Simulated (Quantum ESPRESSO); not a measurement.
# X-ray emission from the valence band of YBrO monolayer

YBrO monolayer; a = 3.833 Å in the plane. Calculated in Quantum ESPRESSO with the PBEsol functional (a plane-wave cutoff of 544 eV and 12 × 12 × 1 k-points). Each emission line was made from the density of states around the emitting atom, broadened by 0.2 eV (Gaussian, full width), by the core hole's lifetime and by 0.03 eV more for each eV of depth, for the lifetime of the hole that is left in the band, without transition matrix elements; energies count from the valence-band top, not from the core level.

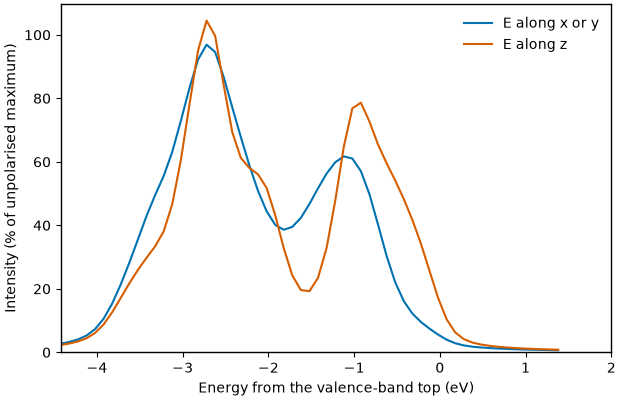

Peaks of over 60 % of a curve's maximum lie at −2.7 and −1.1 eV with E along x or y; −2.7 and −0.9 eV with E along z. The O K line shows p states of O, and light polarised along an axis picks the p orbitals that point along it. The difference between the curves is the anisotropy of these orbitals in the crystal.

Wall times in the study that this comes from, which may hold more runs than are used here (PBEsol, YBrO, 6 atoms, k-mesh 12×12×1, cutoff 544.2 eV), all on 8 MPI ranks of Arm Neoverse V1, shared host:

| program | run | wall time |
| --- | --- | --- |
| Quantum ESPRESSO's pw.x | SCF | 64 s |
| Quantum ESPRESSO's projwfc.x | projections | 1.3 s |

Each time is that of one step. Some steps read the files of earlier runs, which need not all be listed here.

[This study's Quantum ESPRESSO runs used version 7.5.]
